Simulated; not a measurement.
# TiS2: valence-band photoemission, part 3 of 3

Wanted: projected DOS of TiS2, weighted into photoemission and X-ray emission spectra, at several levels of theory.

DFT, PBE, plane-wave PAW, default files, scalar-relativistic (the session's first sound run).

So far. Step 3 (With a Hubbard U): At this level the gap is 0.52 eV on the path. Step 4 (With PBEsol): Of the bands kept, 4 cross the Fermi level on this path.

The database entry behind the starting cell is an old determination (1949), so it need not match the best structure at ambient conditions.

## (6) Other settings: hamiltonian.dispersion = "d3bj"

This step: DFT, PBE, plane-wave PAW, default files, scalar-relativistic; changed: hamiltonian.dispersion = "d3bj".

Some settings are changed to see whether the read-outs move.

File input.yaml:

```yaml
crystal:
  lattice:
    - [3.412, 0.0, 0.0]
    - [-1.706, 2.9548786777, 0.0]
    - [0.0, 0.0, 5.695]
  atoms:
    - { symbol: Ti, position: [0.0, 0.0, 0.0] }
    - { symbol: S, position: [0.6666666667, 0.3333333333, 0.75] }
    - { symbol: S, position: [0.3333333333, 0.6666666667, 0.25] }
kpoints:
  mp_grid: { grid: [12, 12, 6] }
scf:
  occupations: { method: fermi_dirac, width: 0.02 }
  n_extra_bands: 10
hamiltonian:
  xc: pbe
  pseudopotentials: { kind: paw }
  dispersion: d3bj
output:
  forces: true
  stress: true
  dos:
    projected: true
    de: 0.05
    e_range: [-28, 12]
    nscf_kmesh: { grid: [18, 18, 8] }
```

Command:

```bash
> dft run input.yaml --threads 2 --pin off --max-ram 4096MiB --backend cpu --events-out ev --progress --plain --runs-dir out
```

Numbers of over 12 decimals in the logs are rounded to 6 here.

The log of the run:

```text
[...]
Crystal: 3 atoms, lattice volume = 57.417 Å³
Basis set: ecut = 420 eV, 1123 PW (Γ), exchange–correlation on 48×48×80 points (8 copies of the dense FFT grid, shifted against one another)
Bands: 22, of which v1, the nominal top of the filled ones, is band 12 counted from 1 (11 counted from 0)
Symmetry: 12 space group operations
[...]
k-points: 100 of 864
[...]
SCF iter   1: F=—  HF=-4308.819084 eV  |F-HF|=—  |Δ(HF+E_count)|=         —  Δρ=3.91e-3  dr2=1.58e-2  ethr=1.77e-3  ⟨swp⟩=5.7  Hψ=11187  notcnv=0  defer=9
[...]
SCF iter   6: F=-4308.817424 eV  HF=-4308.817424 eV  |F-HF|=1.66e-8  |Δ(HF+E_count)|=   1.91e-7  Δρ=7.84e-6  dr2=5.24e-8  ethr=4.17e-10  ⟨swp⟩=7.7  Hψ=10936  notcnv=0
SCF 1 converged in 6 iterations: F = -4308.817424 eV  dr2 = 5.24e-8
[...]
SCF converged after 6 iterations
Free energy (F): -4308.817424 eV
[...]
Internal energy: -4308.816718 eV  (E = F + TS)
E sigma→0 (E₀):  -4308.817071 eV
Entropy (-TS):   -0.000707 eV (-0.236 meV/atom)
Fermi energy:    7.806321 eV
[...]
--- Forces (eV/Å), atoms counted from 1 ---
  atom   1  Ti    -0.00000000     0.00000000     0.00000000
  atom   2  S     -0.00000000    -0.00000000     0.12844926
  atom   3  S     -0.00000000     0.00000000    -0.12844926
  max |Σ_I F_I| component: 3.70e-17 eV/Å
--- Stress (GPa, compression-positive) ---
       -3.201761      -0.000000       0.000000
        0.000000      -3.201761      -0.000000
        0.000000      -0.000000      -2.327881
  P = ⅓ Tr σ = -2.9105 GPa (-29.105 kbar)
--- Band table (eV; the first three rows and the last of 100) ---
  k-point 0: bands = [... 8 lower, 5.0291, 7.7762, 7.8710, 7.8710, 8.2884, 8.2884, 8.7049, 11.2368, ... 6 higher]
  k-point 1: bands = [... 8 lower, 5.0400, 7.1483, 7.8251, 7.8251, 8.2846, 8.2846, 8.9852, 11.3110, ... 6 higher]
  k-point 2: bands = [... 8 lower, 5.0623, 6.0780, 7.7372, 7.7372, 8.2756, 8.2756, 9.2233, 11.4600, ... 6 higher]
  k-point 99: bands = [... 8 lower, 3.9832, 4.7794, 5.6044, 5.6044, 8.9680, 9.2620, 9.2620, 11.4266, ... 6 higher]
```

Run time: 9 s. Hardware: 2 threads of Intel Xeon Platinum 8488C (Sapphire Rapids), shared host; peak memory 0.49 GiB; 15 s of CPU time.

This step gave:

* free energy: -4308.8174 eV
* energy at zero smearing: -4308.8171 eV
* smearing term TS: 7.07e-4 eV
* Fermi energy: 7.806 eV
* pressure: -2.910 GPa
* zero of energy: Fermi level
* share of occupied states in no projected shell: 0.0092 of the occupied states in the window
* DOS at the Fermi level: 0.1756 states/eV/cell

The DOS has structure finer than the step of the table below, so its rows give means over 2 eV, whole bins alone (the curve runs from -15.2 to 9.18 eV). Peaks (eV: height): total -11.9: 7.46, -2.7: 9.34, 1.6: 7.28, 1.8: 6.77; S 3p -4.3: 3.59, -2.7: 5.75, -1.4: 2.51, 3.2: 1.67; Ti 3d -2.7: 3.35, 0.7: 3.39, 1.6: 6.25, 1.8: 5.61; S 3s -11.9: 6.67; Ti 4s -13.3: 0.248, -4.5: 0.164, 1.9: 0.122, 8.3: 0.444.

* holds the states left over by the projection beside any projected weight of its own. The DOS by E, zero at the Fermi level; means over each step; values in states/eV/cell:

```
E (eV)  total     S 3p    Ti 3d     S 3s    Ti 4s   Ti 4p*
   -14  0.197  0.00370   5.2e-4    0.122   0.0697   6.1e-4
   -12   1.80   0.0321    0.115     1.55   0.0949   0.0111
   -10      0        0        0        0        0        0
    -8      0        0        0        0        0        0
    -6  0.142   0.0983   0.0246  0.00234   0.0157  0.00122
    -4   2.27     1.68    0.411   0.0586   0.0915   0.0363
    -2   3.25     2.38    0.745   0.0587   0.0193   0.0530
     0   1.29    0.427    0.812   0.0139  0.00815   0.0248
     2   2.35    0.443     1.83   0.0184   0.0189   0.0343
     4   1.70    0.619    0.939   0.0599  0.00582   0.0725
     6  0.401   0.0160  0.00608  0.00409   0.0354    0.339
     8   2.22    0.109   0.0309   0.0610    0.294     1.72
```

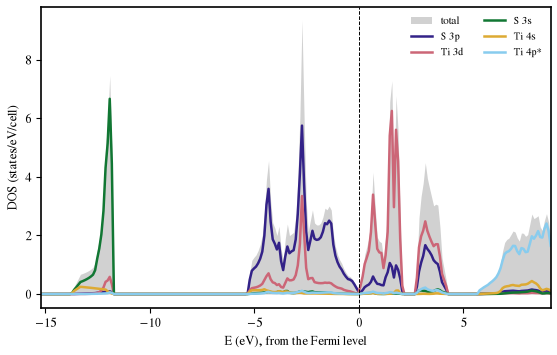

DOS against E.

## (7) Other settings

This step: DFT, RPBE, plane-wave PAW, default files, scalar-relativistic; changed: scf.eigensolver.kind = "davidson", hamiltonian.xc = "rpbe", hamiltonian.dispersion = "d3bjatm".

Some settings are changed to see whether the read-outs move.

Edit input.yaml of step 6 so:

```diff
@@ -14,6 +14,7 @@
   n_extra_bands: 10
+  eigensolver: { kind: davidson }
 hamiltonian:
-  xc: pbe
+  xc: rpbe
   pseudopotentials: { kind: paw }
-  dispersion: d3bj
+  dispersion: d3bjatm
 output:
```

The log of the run:

```text
[...]
Crystal: 3 atoms, lattice volume = 57.417 Å³
Basis set: ecut = 420 eV, 1123 PW (Γ), exchange–correlation on 48×48×80 points (8 copies of the dense FFT grid, shifted against one another)
Bands: 22, of which v1, the nominal top of the filled ones, is band 12 counted from 1 (11 counted from 0)
Symmetry: 12 space group operations
[...]
k-points: 100 of 864
[...]
SCF iter   1: F=—  HF=-4323.809237 eV  |F-HF|=—  |Δ(HF+E_count)|=         —  Δρ=6.00e-3  dr2=3.73e-2  ethr=1.77e-3  ⟨swp⟩=11.2  Hψ=10888  notcnv=0
[...]
SCF iter   7: F=-4323.806464 eV  HF=-4323.806464 eV  |F-HF|=2.46e-10  |Δ(HF+E_count)|=   8.19e-8  Δρ=2.64e-6  dr2=5.60e-9  ethr=4.18e-10  ⟨swp⟩=3.2  Hψ=4099  notcnv=0  defer=5
SCF 1 converged in 7 iterations: F = -4323.806464 eV  dr2 = 5.60e-9
  Residual-converged pass: ⟨swp⟩=3.0  Hψ=4112  notcnv=0  max |occ|·‖R‖ = 6.4e-6 eV (tolerance 6.7e-6 eV)  dr2=5.69e-9  dr2_onsite=1.73e-10  max |Δocc| = 4.3e-10
[...]
SCF converged after 7 iterations
Free energy (F): -4323.806464 eV
[...]
Internal energy: -4323.805936 eV  (E = F + TS)
E sigma→0 (E₀):  -4323.806200 eV
Entropy (-TS):   -0.000528 eV (-0.176 meV/atom)
Fermi energy:    7.913647 eV
[...]
--- Forces (eV/Å), atoms counted from 1 ---
  atom   1  Ti    -0.00000000     0.00000000     0.00000000
  atom   2  S     -0.00000000    -0.00000000     0.49305606
  atom   3  S     -0.00000000     0.00000000    -0.49305606
  max |Σ_I F_I| component: 3.70e-17 eV/Å
--- Stress (GPa, compression-positive) ---
      -14.624828       0.000000      -0.000000
        0.000000     -14.624828      -0.000000
       -0.000000      -0.000000      -8.303233
  P = ⅓ Tr σ = -12.5176 GPa (-125.176 kbar)
--- Band table (eV; the first three rows and the last of 100) ---
  k-point 0: bands = [... 8 lower, 5.1203, 7.8603, 7.9558, 7.9558, 8.4070, 8.4070, 8.8345, 11.3273, ... 6 higher]
  k-point 1: bands = [... 8 lower, 5.1311, 7.2517, 7.9104, 7.9104, 8.4033, 8.4033, 9.1031, 11.4003, ... 6 higher]
  k-point 2: bands = [... 8 lower, 5.1533, 6.2005, 7.8234, 7.8234, 8.3947, 8.3947, 9.3391, 11.5467, ... 6 higher]
  k-point 99: bands = [... 8 lower, 4.0894, 4.8959, 5.6915, 5.6915, 9.0903, 9.3848, 9.3848, 11.5157, ... 6 higher]
```

It took 11 s on 2 threads; peak memory 0.48 GiB; 19 s of CPU time.

Numbers from this step:

* free energy: -4323.8065 eV
* energy at zero smearing: -4323.8062 eV
* smearing term TS: 5.28e-4 eV
* Fermi energy: 7.914 eV
* pressure: -12.52 GPa
* DOS at the Fermi level: 0.1162 states/eV/cell

The DOS has structure finer than the step of the table below, so its rows give means over 2 eV, whole bins alone (the curve runs from -15.2 to 9.18 eV). Peaks (eV: height): total -11.9: 8.27, -2.7: 9.58, 1.6: 8.41, 1.8: 6.61; S 3p -4.3: 3.72, -2.7: 5.82, -1.4: 2.53, 3.2: 1.73; Ti 3d -2.7: 3.52, 0.7: 3.32, 1.6: 7.34, 1.8: 5.48; S 3s -11.9: 7.40; Ti 4s -13.3: 0.248, -4.5: 0.165, 1.9: 0.125, 8.4: 0.438.

* holds the states left over by the projection beside any projected weight of its own. Table of DOS by E, zero at the Fermi level; means over each step; values in states/eV/cell:

```
E (eV)  total     S 3p    Ti 3d     S 3s    Ti 4s   Ti 4p*
   -14  0.203  0.00383   5.5e-4    0.126   0.0713   6.3e-4
   -12   1.80   0.0316    0.115     1.54   0.0930   0.0108
   -10      0        0        0        0        0        0
    -8      0        0        0        0        0        0
    -6  0.135   0.0934   0.0234  0.00220   0.0150  0.00120
    -4   2.29     1.69    0.415   0.0588   0.0919   0.0367
    -2   3.25     2.38    0.739   0.0584   0.0188   0.0522
     0   1.27    0.418    0.806   0.0135  0.00790   0.0241
     2   2.37    0.444     1.85   0.0183   0.0187   0.0340
     4   1.69    0.618    0.934   0.0598  0.00562   0.0690
     6  0.327   0.0117  0.00453  0.00293   0.0246    0.283
     8   2.21    0.110   0.0296   0.0607    0.300     1.71
```

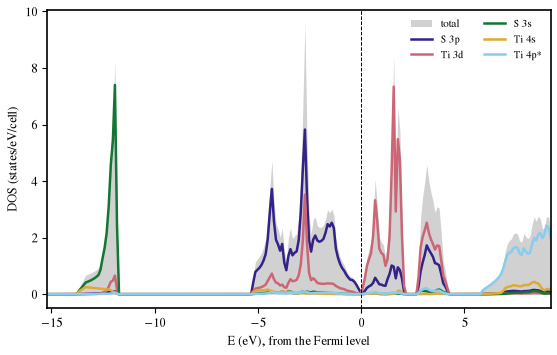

DOS, plotted against E.

This run's widths, added to any smearing of the DOS itself: Gaussian 0.1 eV, Lorentzian 0.2 eV plus 0.03 an eV of depth. Table of intensity by binding energy, zero at the Fermi level; values in % of the maximum within 13 eV:

```
binding energy (eV)  150 eV  1486.7 eV  9251.7 eV
                 -1   0.868      0.497      0.178
                  0    3.63       1.99      0.505
                  1    24.3       12.8       2.97
                  2    42.8       22.7       6.14
                  3    64.6       28.6       7.25
                  4    38.6       21.4       6.76
                  5    19.6       11.0       3.97
                  6    2.10       1.36      0.648
                  7   0.987      0.866      0.577
                  8   0.742      0.924      0.762
                  9   0.793       1.35       1.24
                 10    1.28       2.67       2.60
                 11    3.98       9.21       9.17
                 12    41.4       98.0       98.0
                 13    11.0       28.1       28.6
                 14    2.28       5.71       5.81
                 15   0.783       1.82       1.82
```

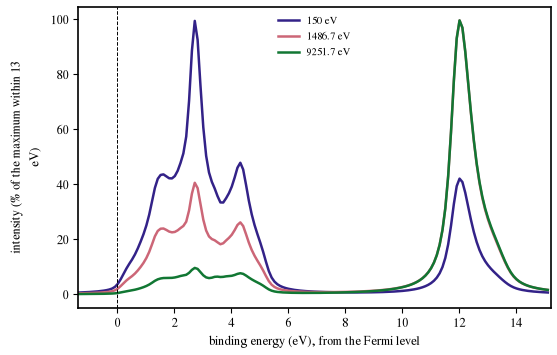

Intensity, plotted against binding energy.

Spectra as before, but with a recipe of its own (widths, and in some runs the light), which changes peak heights and what is resolved: Gaussian 0.1 eV, Lorentzian 0.2 eV plus 0.03 times the binding energy, unpolarised light, analyser at 60°, Fermi edge at 20 K; some photon energies differ too.

Side by side:

```
                               quantity  this run  base run  difference
DOS at the Fermi level (states/eV/cell)    0.1162    0.1756     -0.0594
```

## (8) Outcome

```yaml
least_gap_on_the_mesh_and_the_path: under 0.05 eV or none
strongest_listed_peak_within_13_ev_of_the_zero_at_1486p7_ev: 12.1 eV binding, mostly S 3s
ti_3d_centre_of_the_filled_part: -3.66 eV (2.7 states an atom)
pbe_15_s_on_2_threads: no clear gap, highest Al Kα peak within 13 eV at 12.1 eV (S 3s)
u_17_s_on_2_threads: gap 0.52 eV, highest Al Kα peak within 13 eV at 12.3 eV (S 3s)
pbesol_11_s_on_2_threads: no clear gap, highest Al Kα peak within 13 eV at 12.1 eV (S 3s)
another_hubbard_u_17_s_on_2_threads: gap 1.49 eV, highest Al Kα peak within 13 eV at 12.1 eV (S 3s)
other_settings_9_s_on_2_threads: no clear gap, highest Al Kα peak within 13 eV at 12.1 eV (S 3s)
other_settings_2_11_s_on_2_threads: no clear gap, highest Al Kα peak within 13 eV at 12.1 eV (S 3s)
```

TiS2 is without a gap at the base level, and its valence spectrum changes with photon energy as the shells' cross sections do. At 1486.7 eV the valence spectrum has its highest listed peaks within 13 eV at 2.8 eV (S 3p) and 12.1 eV (S 3s). The shell named is the one with most of the intensity, cross sections included, not always the one with most states there. In the main run, from 1486.7 eV towards hard X-rays the S 3s share grows by 21 points, as its cross section falls more slowly with photon energy than those of the shells it gains on. With Hubbard U added, the gap goes from 0.00 to 0.52 eV. At 60 eV the area is led by Ti 3d (52 %), at 5414.7 eV by S 3s (86 %), since cross sections fall faster with photon energy for shells of higher angular momentum. These are Kohn–Sham levels; self-energy shifts and satellites are missing. Each run has its own recipe for the spectra (widths, photon energies, in some runs the light), so peak heights and places can differ between runs for that reason too. The run has no spin polarisation and ends without a clear gap; a semilocal functional can close a small gap by letting bands overlap.

[Logs are printed without paths, hosts, clocks, repeated set-up lines and the standing remarks that a program may print on its own settings, such as how far it seeks lower states.]

[Hosts, paths, dates, database ids (printed as entryN), source tags and the programs' standing remarks are cut or masked in the printed files.]

[Maps of the electrostatic potential energy from the program leave out the sawtooth potential of an applied field or a dipole correction, so their vacuum need not be flat; work functions include it.]

[Peak lists hold at most the 14 tallest peaks of each spectrum; further lines can be left out.]
